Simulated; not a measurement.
## Single-point calculation, with input and output: ZrSe₂

- system: ZrSe₂ (slab, 12 atoms in the cell)
- method: DFT PBE+D3(BJ), scalar-relativistic, plane waves, PAW, no spin polarisation

The structure derives from an entry of the Crystallography Open Database. It belongs to a series of runs on one base structure; here: the slab alone at its places under the adsorbate. Figures and captions count atoms from 1; the log counts them from 0 in places.

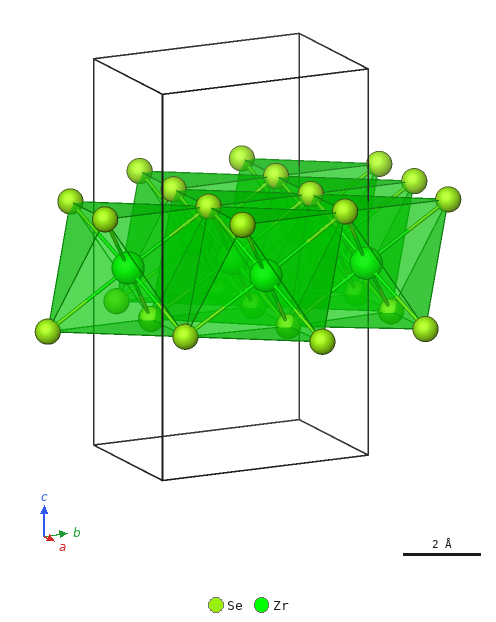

**Figure 1.** The input geometry (polyhedral view of the cell of the calculation, with the vacuum cut short, seen slightly off an axis; polyhedra are completed across the faces of the cell).

**Results in brief**

| quantity | value |
| --- | --- |
| outcome | converged |
| electrons treated | 176 |
| free energy | −60507.3991 eV |
| work function, top face | 5.38 eV |
| work function, bottom face | 5.30 eV |
| Fermi energy | −1.802 eV |
| gap on the k-point mesh | 0.35 eV |
| work function (upper face) | 5.38 eV |
| largest force (length of the vector) | 0.947 eV/Å |
| hardware | 4 threads of Arm Neoverse V1, 24 GiB of memory available, shared host |
| wall time | 31 s (CPU time 2 min) |
| peak memory | 2.9 GiB |

**The input**
```yaml
crystal:
  lattice:
    - [7.5134186563, 0.0, 0.0]
    - [-3.7567093281, 6.5068114256, 0.0]
    - [0.0, 0.0, 25.4484547321]
  atoms:
    - { symbol: Se, position: [0.3328608868, 0.1671391132, 0.394113358] }
    - { symbol: Se, position: [0.3328608869, 0.6657217737, 0.394113358] }
    - { symbol: Se, position: [0.8342782263, 0.1671391131, 0.394113358] }
    - { symbol: Se, position: [0.8333333333, 0.6666666667, 0.3917427853] }
    - { symbol: Zr, position: [-0.0040129147, -0.0080258294, 0.454889239] }
    - { symbol: Zr, position: [-0.0040129147, 0.5040129147, 0.454889239] }
    - { symbol: Zr, position: [0.5, 0.0, 0.4578226392] }
    - { symbol: Zr, position: [0.5080258294, 0.5040129147, 0.454889239] }
    - { symbol: Se, position: [0.1666666667, 0.3333333333, 0.5186256587] }
    - { symbol: Se, position: [0.1644334956, 0.8322167478, 0.5191123221] }
    - { symbol: Se, position: [0.6677832522, 0.3355665044, 0.5191123221] }
    - { symbol: Se, position: [0.6677832522, 0.8322167478, 0.5191123221] }
basis:
  ecutwfc: 420.0
  fft_grid_basis: typed
kpoints:
  mp_grid: { grid: [6, 6, 1] }
hamiltonian:
  xc: pbe
  dispersion: d3bj
  pseudopotentials: { kind: paw }
scf:
  occupations: { method: gaussian, width: 0.05 }
output:
  forces: true
  eigenvalues: true
  write_density: true
  volumetric_format: npy
efield:
  axis: 3
  dipole_correction: true
  ramp_width: 0.04
```

Command:
```bash
dft run input.yaml --threads 4 --pin off --max-ram 8847MiB --backend cpu --events-out ev --progress --plain --runs-dir out
```

**Log**
```
Engine: dft, aarch64-unknown-linux-gnu
Pseudopotentials: kind: paw
Pseudopotential: Se, paw, valence charge 16, recommended cutoff 420 eV (normal), Se.paw
Pseudopotential: Zr, paw, valence charge 12, recommended cutoff 420 eV (normal), Zr.paw
Functional definition: PBE
  parameter kappa = 0.804
  parameter beta = 0.06672455060314922
  exchange = pbe_x(kappa = kappa, mu = beta*pi^2/3)
  correlation = pbe_c(beta = beta)
Crystal: 12 atoms, lattice volume = 1244.134 Å³
Basis set: ecut = 420 eV, 24349 PW (Γ), exchange–correlation on 108×108×360 points (8 copies of the dense FFT grid, shifted against one another)
Bands: 106, of which v1, the nominal top of the filled ones, is band 88 counted from 1 (87 counted from 0)
Symmetry: 6 space group operations
Space group: P3m1 (ITA 156), of the structure as read, at distance tolerance 1.1e-4 Å
k-points: 7 of 36 (time reversal used)
Non-local potential: Se, projectors of the file, l = 0: 2, l = 1: 2, l = 2: 3, l = 3: 1
Non-local potential: Zr, projectors of the file, l = 0: 3, l = 1: 2, l = 2: 2, l = 3: 2
PAW form: soft (Blöchl's): semilocal exchange-correlation on the pseudo side does not see the compensation charge
PAW one-centre angular grid: Se, 590 points (default); XC on 64 Gauss nodes
PAW one-centre angular grid: Zr, 590 points (default); XC on 64 Gauss nodes
Initial density: superposition of atomic densities (neutral atoms: chi_scale 0, normalization atom), corrected by the library's trained network
Initial wavefunctions: pseudopotential atomic-orbital guess
Functional: x = pbe(κ = 0.804, μ = 0.2195149727645171), c = pbe(β = 0.06672455060314922)
SCF iter   1: F=—  HF=-60507.399587 eV  |F-HF|=—  |Δ(HF+E_count)|=         —  Δρ=6.74e-4  dr2=1.01e-2  ethr=1.77e-3  p=-0.019 e·Å  D=-2.74e-3 V/Å  ΔV_dip=0.07 eV  dr2_dipole=1.33e-4  V_vac-E_F(+/−)=5.29/5.22 eV  ⟨swp⟩=6.6  Hψ=2575  notcnv=0  defer=3
efield: sawtooth ramp at fractional position 0.9354 (placed from the atoms, in the widest stretch of the axis that holds none; the zero of the levels goes with the place), width 0.0400; the density the first Hamiltonian is built on has a dipole p = -0.019 e·Å; the dipole correction subtracts the counter field D = -2.74e-3 V/Å, which shifts the + side's vacuum level by +0.07 eV against the − side's; the planar-averaged density in the ramp window peaks in size at 5.5e-6 e/Å³
preconditioner: auto → Resta (q_TF=auto, 1.969 Å⁻¹)  ε∞=2.2  [insulator: Δε(μ)=0.354 eV  Ē_g=7.597 eV  σ=0.050 eV  W_gap=1.00  n_scr=164 (ndim 8)  ℏωp=8.4 eV  f_vac=0.735  D(μ)=0.00/eV (n_scr^D=0)  ε∞_Penn≈2.2  vacuum switching on, ρ_ref=4.2e-3 e/Å³]
SCF iter   2: F=—  HF=-60507.396740 eV  |F-HF|=—  |Δ(HF+E_count)|=   2.85e-3  Δρ=4.10e-4  dr2=3.60e-3  ethr=5.77e-6  p=-0.028 e·Å  D=-4.10e-3 V/Å  ΔV_dip=0.10 eV  dr2_dipole=3.32e-4  V_vac-E_F(+/−)=5.36/5.26 eV  ⟨swp⟩=3.0  Hψ=1539  notcnv=0  defer=33
SCF iter   3: F=—  HF=-60507.397931 eV  |F-HF|=—  |Δ(HF+E_count)|=   1.19e-3  Δρ=2.33e-4  dr2=2.19e-3  ethr=2.04e-6  p=-0.015 e·Å  D=-2.22e-3 V/Å  ΔV_dip=0.06 eV  dr2_dipole=3.48e-4  V_vac-E_F(+/−)=5.34/5.28 eV  ⟨swp⟩=2.0  Hψ=832  notcnv=0  defer=33
SCF iter   4: F=—  HF=-60507.398837 eV  |F-HF|=—  |Δ(HF+E_count)|=   9.06e-4  Δρ=1.11e-4  dr2=4.12e-4  ethr=1.24e-6  p=-0.024 e·Å  D=-3.47e-3 V/Å  ΔV_dip=0.09 eV  dr2_dipole=5.39e-5  V_vac-E_F(+/−)=5.37/5.28 eV  ⟨swp⟩=2.3  Hψ=819  notcnv=0  defer=33
SCF iter   5: F=—  HF=-60507.399208 eV  |F-HF|=—  |Δ(HF+E_count)|=   3.71e-4  Δρ=4.45e-5  dr2=2.64e-5  ethr=2.34e-7  p=-0.021 e·Å  D=-3.08e-3 V/Å  ΔV_dip=0.08 eV  dr2_dipole=3.22e-8  V_vac-E_F(+/−)=5.37/5.29 eV  ⟨swp⟩=2.3  Hψ=831  notcnv=0  defer=33
SCF iter   6: F=—  HF=-60507.399125 eV  |F-HF|=—  |Δ(HF+E_count)|=   8.34e-5  Δρ=1.50e-5  dr2=3.10e-6  ethr=1.50e-8  p=-0.021 e·Å  D=-3.08e-3 V/Å  ΔV_dip=0.08 eV  dr2_dipole=3.07e-8  V_vac-E_F(+/−)=5.37/5.30 eV  ⟨swp⟩=2.9  Hψ=892  notcnv=0  defer=33
SCF iter   7: F=—  HF=-60507.399125 eV  |F-HF|=—  |Δ(HF+E_count)|=   6.50e-8  Δρ=2.77e-6  dr2=1.76e-7  ethr=1.76e-9  p=-0.021 e·Å  D=-3.06e-3 V/Å  ΔV_dip=0.08 eV  dr2_dipole=5.71e-9  V_vac-E_F(+/−)=5.38/5.30 eV  ⟨swp⟩=2.0  Hψ=866  notcnv=0  defer=33
SCF iter   8: F=-60507.399125 eV  HF=-60507.399125 eV  |F-HF|=1.46e-7  |Δ(HF+E_count)|=   7.04e-7  Δρ=9.60e-7  dr2=1.43e-8  ethr=5.68e-11  p=-0.021 e·Å  D=-3.06e-3 V/Å  ΔV_dip=0.08 eV  dr2_dipole=6.69e-10  V_vac-E_F(+/−)=5.38/5.30 eV  ⟨swp⟩=13.3  Hψ=3460  notcnv=0
SCF 1 converged in 8 iterations: F = -60507.399125 eV  dr2 = 1.43e-8
  greatest PAW one-centre occupation: 1.000 electrons in one spin orbital (limit 2), on the Se atom at site 3 (counted from 0), in its partial waves of l = 2
SCF converged after 8 iterations
Free energy (F): -60507.399125 eV
Harris-Foulkes:  -60507.399125 eV  (|F-HF|=1.46e-7)
Internal energy: -60507.399125 eV  (E = F + TS)
E sigma→0 (E₀):  -60507.399125 eV
Entropy (-TS):   -0.000000 eV (-0.000 meV/atom)
Fermi energy:    -1.802465 eV
Dipole field:    D = -0.003078 V/Å  (p = -0.021163 e·Å, saw-weighted, corrected)
Work function:   Φ+ = 5.3757 eV   Φ− = 5.2974 eV
Levels:          The Fermi level and band energies are counted from a zero that moves with the ramp; work functions are not
--- Per-component energies (eV) ---
  E_band       = -5466.953413
  E_kinetic    = 2280.189519
  E_local      = -179193.596937  (includes V_loc(G=0)·N_el)
  E_nonlocal   = -4456.430885
  E_hartree    = 88008.833648
  E_xc         = -1484.091396
  E_vxc        = -1553.541485  (∫ρ·V_xc dr)
  E_paw        = -27101.060817  (= ΣΔE_a)
  E_vpaw       = 1438.749451  (= ΣTr[D̂ρ^β])
  E_aug_tail   = -0.004651  (compensation charges beyond the density's cutoff)
  E_efield     = 0.000033  (sawtooth field / dipole correction)
  E_vefield    = 0.009102  (∫n·V_field dr)
  E_ewald      = 61442.032526
  E_disp       = -3.270164  (pairwise vdW)
  E_smearing   = -0.000000  (= −TS)
  E_closure    = 0.000000  (closes the sum)
  Σ components = -60507.399125   (vs F -60507.399125, Δ=0.00e0)
--- Forces (eV/Å), atoms counted from 1 ---
  atom   1  Se     0.13464667    -0.07773829    -0.04598467
  atom   2  Se     0.00000000     0.15547658    -0.04598467
  atom   3  Se    -0.13464667    -0.07773829    -0.04598467
  atom   4  Se    -0.00000000    -0.00000000    -0.17197347
  atom   5  Zr     0.00000000     0.87794144     0.35394596
  atom   6  Zr     0.76031959    -0.43897072     0.35394596
  atom   7  Zr     0.00000000     0.00000000    -0.20896199
  atom   8  Zr    -0.76031959    -0.43897072     0.35394596
  atom   9  Se     0.00000000     0.00000000    -0.41341966
  atom  10  Se     0.01101481     0.00635941    -0.04316285
  atom  11  Se    -0.00000000    -0.01271881    -0.04316285
  atom  12  Se    -0.01101481     0.00635941    -0.04316285
  max |Σ_I F_I| component: 4.02e-5 eV/Å
--- Band table (eV; the first three rows and the last of 7) ---
  k-point 0: bands = ["-51.4554", "-51.4200", "-51.4116", "-51.4116", "-49.0242", "-49.0242", "-49.0199", "-49.0135", "-49.0135", "-48.8814", "-48.8810", "-48.8810", "-48.8791", "-48.8791", "-48.8781", "-48.8743", "-48.8741", "-48.8741", "-48.8735", "-48.8732", "-48.8732", "-48.8717", "-48.8717", "-48.8713", "-48.8367", "-48.8367", "-48.8358", "-48.8322", "-48.8320", "-48.8320", "-48.8296", "-48.8296", "-48.8295", "-48.8276", "-48.8272", "-48.8272", "-48.8246", "-48.8245", "-48.8245", "-48.6393", "-48.6393", "-48.6321", "-48.6321", "-48.6272", "-29.5712", "-29.5712", "-29.5570", "-29.4853", "-29.4425", "-29.4218", "-29.4218", "-29.4128", "-29.4128", "-29.4002", "-29.3607", "-29.3607", "-15.0293", "-14.3129", "-14.2127", "-14.2127", "-14.0825", "-13.8346", "-13.8346", "-13.7122", "-6.5766", "-6.5481", "-6.5481", "-6.1489", "-5.2322", "-5.2252", "-5.2252", "-4.6664", "-4.6505", "-4.6505", "-4.4928", "-4.4928", "-4.4859", "-4.4535", "-4.4535", "-3.5616", "-3.5616", "-3.5373", "-3.2036", "-3.0603", "-3.0289", "-3.0289", "-1.9799", "-1.9799", "-1.6296", "-1.6029", "-1.6029", "-0.8793", "-0.8793", "-0.3781", "0.6533", "0.6533", "0.6793", "1.0218", "1.0668", "1.0668", "2.4645", "2.4645", "2.4792", "2.7330", "2.7330", "2.7949"]
  k-point 1: bands = ["-51.4553", "-51.4197", "-51.4121", "-51.4116", "-49.0242", "-49.0242", "-49.0199", "-49.0135", "-49.0135", "-48.8814", "-48.8809", "-48.8809", "-48.8791", "-48.8791", "-48.8781", "-48.8743", "-48.8741", "-48.8741", "-48.8735", "-48.8732", "-48.8732", "-48.8717", "-48.8717", "-48.8713", "-48.8367", "-48.8366", "-48.8358", "-48.8323", "-48.8320", "-48.8319", "-48.8296", "-48.8296", "-48.8295", "-48.8276", "-48.8272", "-48.8272", "-48.8246", "-48.8245", "-48.8245", "-48.6393", "-48.6393", "-48.6321", "-48.6321", "-48.6272", "-29.5641", "-29.5602", "-29.5476", "-29.4827", "-29.4432", "-29.4249", "-29.4226", "-29.4201", "-29.4149", "-29.4021", "-29.3735", "-29.3634", "-14.9676", "-14.3109", "-14.2146", "-14.1893", "-14.0826", "-13.8968", "-13.8614", "-13.7374", "-6.4476", "-6.4258", "-6.3670", "-6.0589", "-5.3127", "-5.2943", "-5.2881", "-4.7478", "-4.6270", "-4.6034", "-4.5654", "-4.4954", "-4.4417", "-4.4386", "-4.4230", "-3.5812", "-3.5618", "-3.4967", "-3.4313", "-3.4060", "-3.0486", "-3.0027", "-2.5721", "-2.2393", "-1.5618", "-1.3094", "-1.2943", "-0.8144", "-0.6019", "-0.2140", "0.5956", "0.6028", "0.6332", "0.9255", "0.9781", "0.9860", "2.0204", "2.4108", "2.4165", "2.4538", "2.7060", "2.7466"]
  k-point 2: bands = ["-51.4550", "-51.4188", "-51.4132", "-51.4116", "-49.0242", "-49.0242", "-49.0199", "-49.0135", "-49.0135", "-48.8815", "-48.8809", "-48.8809", "-48.8791", "-48.8790", "-48.8782", "-48.8743", "-48.8742", "-48.8741", "-48.8734", "-48.8733", "-48.8732", "-48.8717", "-48.8716", "-48.8714", "-48.8367", "-48.8366", "-48.8359", "-48.8323", "-48.8320", "-48.8318", "-48.8297", "-48.8296", "-48.8295", "-48.8276", "-48.8273", "-48.8272", "-48.8246", "-48.8245", "-48.8245", "-48.6393", "-48.6393", "-48.6321", "-48.6321", "-48.6272", "-29.5473", "-29.5359", "-29.5188", "-29.4768", "-29.4481", "-29.4414", "-29.4324", "-29.4271", "-29.4196", "-29.4060", "-29.3984", "-29.3700", "-14.7972", "-14.3574", "-14.2175", "-14.1250", "-14.0873", "-14.0178", "-13.9325", "-13.7830", "-6.1288", "-6.1083", "-5.9057", "-5.8099", "-5.4124", "-5.3902", "-5.3223", "-5.0931", "-4.7883", "-4.5920", "-4.5767", "-4.4623", "-4.3874", "-4.3644", "-4.3426", "-4.0866", "-4.0767", "-3.6079", "-3.5334", "-3.5283", "-3.2132", "-3.0524", "-2.7730", "-2.6484", "-1.4269", "-0.9607", "-0.7654", "-0.7653", "-0.1612", "0.0864", "0.3878", "0.3902", "0.4899", "0.7168", "0.8709", "0.8936", "1.5770", "1.9809", "2.0168", "2.2911", "2.3559", "2.5588"]
  k-point 6: bands = ["-51.4548", "-51.4177", "-51.4146", "-51.4115", "-49.0242", "-49.0242", "-49.0199", "-49.0135", "-49.0135", "-48.8815", "-48.8809", "-48.8808", "-48.8791", "-48.8790", "-48.8782", "-48.8743", "-48.8742", "-48.8741", "-48.8734", "-48.8733", "-48.8732", "-48.8717", "-48.8715", "-48.8715", "-48.8367", "-48.8365", "-48.8360", "-48.8324", "-48.8320", "-48.8317", "-48.8297", "-48.8296", "-48.8295", "-48.8275", "-48.8274", "-48.8272", "-48.8246", "-48.8246", "-48.8245", "-48.6393", "-48.6393", "-48.6321", "-48.6321", "-48.6272", "-29.5126", "-29.5070", "-29.4961", "-29.4761", "-29.4717", "-29.4668", "-29.4457", "-29.4348", "-29.4200", "-29.4029", "-29.4013", "-29.3886", "-14.5149", "-14.4026", "-14.3426", "-14.2059", "-14.1006", "-14.0413", "-13.9588", "-13.7921", "-5.5651", "-5.5454", "-5.5439", "-5.4832", "-5.4167", "-5.4048", "-5.3717", "-5.3088", "-5.2701", "-4.9149", "-4.8900", "-4.8788", "-4.2375", "-4.2003", "-4.1591", "-4.1029", "-4.0384", "-3.9834", "-3.7743", "-3.7442", "-3.7046", "-2.9270", "-2.8768", "-2.7981", "-0.6959", "-0.6190", "-0.5832", "-0.3917", "-0.3139", "-0.2123", "0.0468", "0.4276", "0.4536", "0.6943", "0.7989", "0.8701", "1.7146", "1.7180", "1.7529", "2.1146", "2.2514", "2.2623"]
```

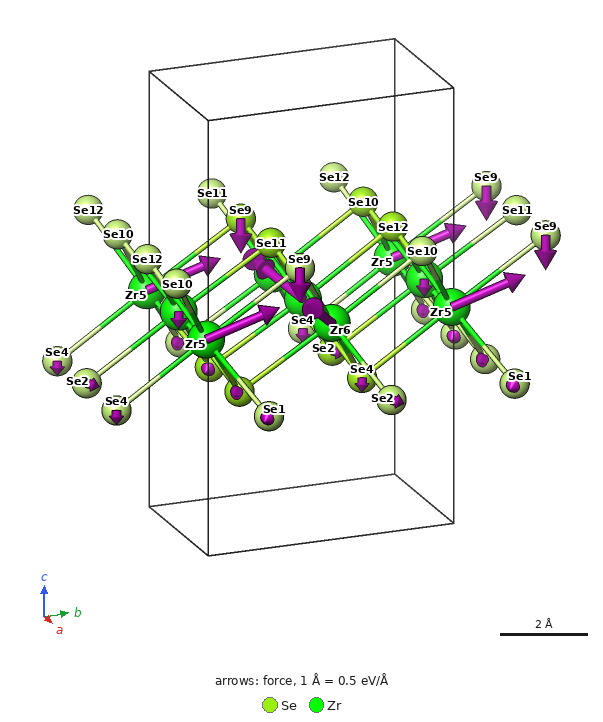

**Figure 2.** Forces on the atoms as pink arrows (ball-and-stick view of the cell of the calculation, with the vacuum cut short, seen slightly off an axis; neighbours outside the cell are drawn fainter; atoms are numbered from 1 in the order of the input); the smallest are left out. The largest act on Zr5, Zr6, Zr8 (0.95 eV/Å); Se9 (0.41 eV/Å). The geometry is not a stationary point of this energy.
